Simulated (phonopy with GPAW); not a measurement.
# How the atoms of ZrS₂ vibrate

ZrS₂ (space group P3̄m1, No. 164), with a = 3.590 Å and c = 5.641 Å. Drawn are two of the zone-centre modes. The arrows give direction and relative size of each atom's displacement. Modes computed with LDA in GPAW and phonopy by finite displacements in a 1 × 1 × 1 supercell.

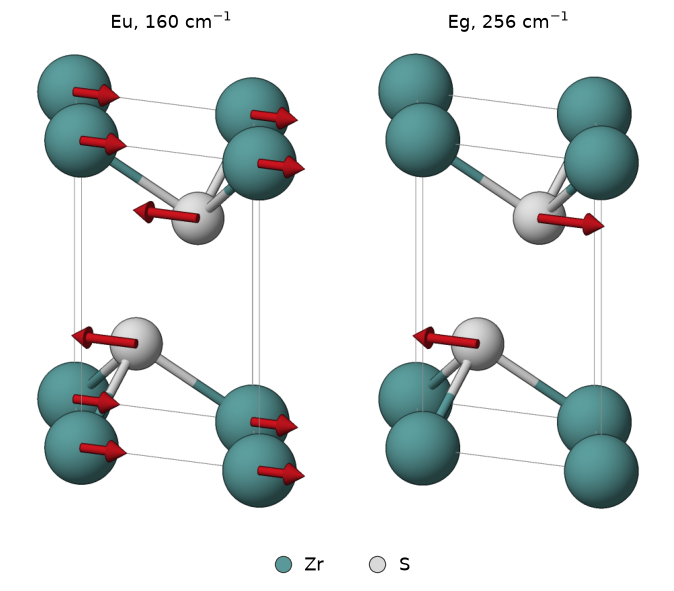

- The Eu mode at 160 cm⁻¹ is twofold, so the motion can also point elsewhere; in it S has 59 % of the kinetic energy.
- The Eg mode at 256 cm⁻¹ is twofold, so the motion can also point elsewhere; in it the Zr atom stays at rest and the S atoms move.

Cost of the run (GPAW, forces on displaced supercells, LDA, ZrS2, 3 atoms, k-mesh 9×9×4, supercell 1×1×1): 2.3 min of wall time on 2 MPI ranks of Arm Neoverse V1, shared host.
